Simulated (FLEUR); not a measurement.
# Ni: moments and energy under compression and expansion

Nickel (Ni) (space group Fm3̄m, No. 225), a = 3.524 Å. Two magnetic states were followed over a range of volumes, computed with PBE in FLEUR (14 × 14 × 14 k-points); the cell was scaled and nothing relaxed.

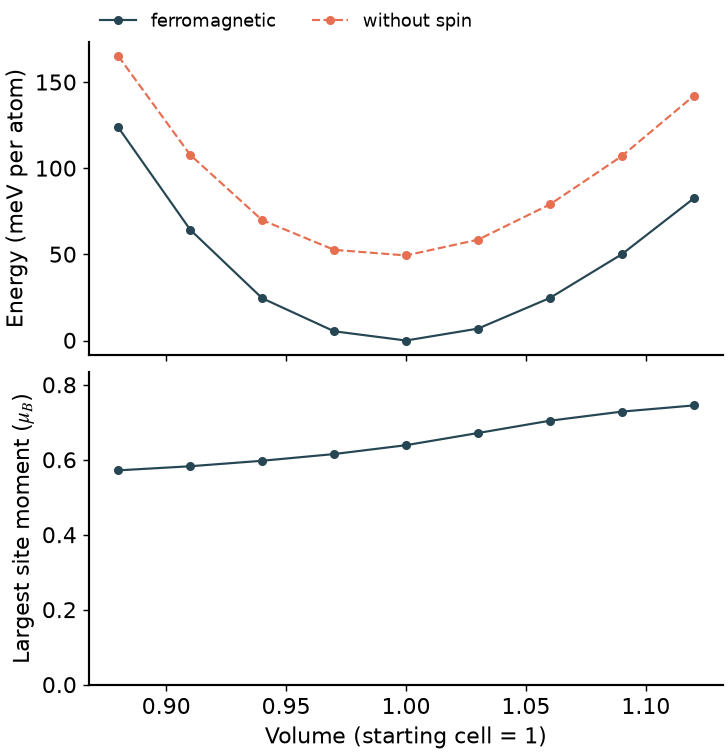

Of the states tried, the ferromagnetic one is lowest at every volume. In the ferromagnetic state the largest moment grows from 0.57 to 0.75 μB as the cell expands from 0.88 to 1.12. In experiment too, the crystal is a ferromagnet.

Measured cost of this study's runs, whether or not they are used above (FLEUR, Ni), all on 4 MPI ranks of AMD EPYC 9R14 (Zen 4), shared host:

| run | level | atoms | k-mesh | runs | wall time |
| --- | --- | --- | --- | --- | --- |
| SCF | PBE, LAPW, spin-polarised | 1 | 14×14×14 | 9 | 6.1 to 6.7 s each |
| SCF | PBE, LAPW, spin-polarised | 2 | 14×7×14 | 8 | 82 s to 2.3 min each |
| SCF | PBE, LAPW | 1 | 14×14×14 | 9 | 3.1 to 3.9 s each |
| SCF (stopped at its time limit) | PBE, LAPW, spin-polarised | 2 | 14×7×14 | 1 | 2.8 min |
